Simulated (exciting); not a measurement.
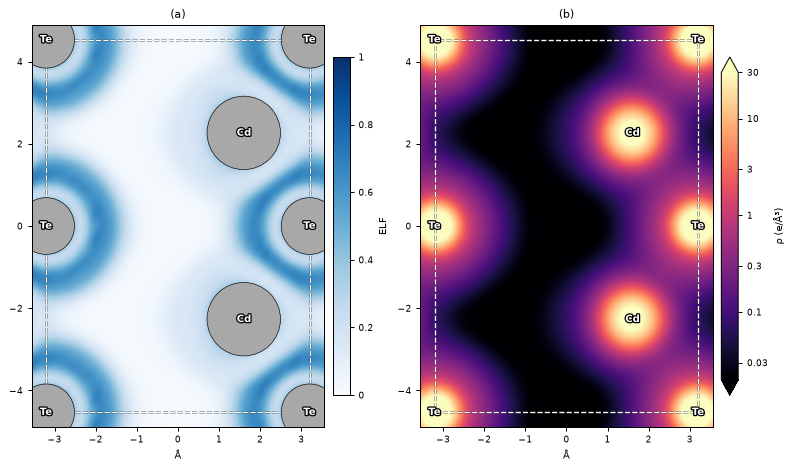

Figure 1: CdTe. (a) ELF; (b) total electron density on the (110) plane of the conventional cell. Grey discs cover the atomic cores in the ELF map.

Space group F-43m.

Method: exciting sodium, Kohn-Sham DFT of a periodic cell, PBE, all-electron LAPW+lo, shipped species files.

> What do the fields say about this system?

- The section cuts through Te and Cd sites.
- Cd–Te (2.78 Å): ρ is about 0.37 e/Å³ halfway; the ELF peaks at about 0.65 in the valence shell of Te, 1.2 Å from its nucleus, and drops to about 0.20 between the two atoms.
- Between the atoms the lowest density in this plane is 0.008 e/Å³.

> Does the calculation make it a metal, or give it a gap?

It is gapped, with a Kohn–Sham gap of 0.87 eV on the k-point mesh (the band edges may lie off the mesh, which would make the gap smaller).

Time and hardware: the PBE single point behind this (2 atoms in its input) needed 2.6 min of wall time on one thread of Arm Neoverse V2. The command was `OMP_NUM_THREADS=1 exciting_smp`. The host was shared, so the time is rough.
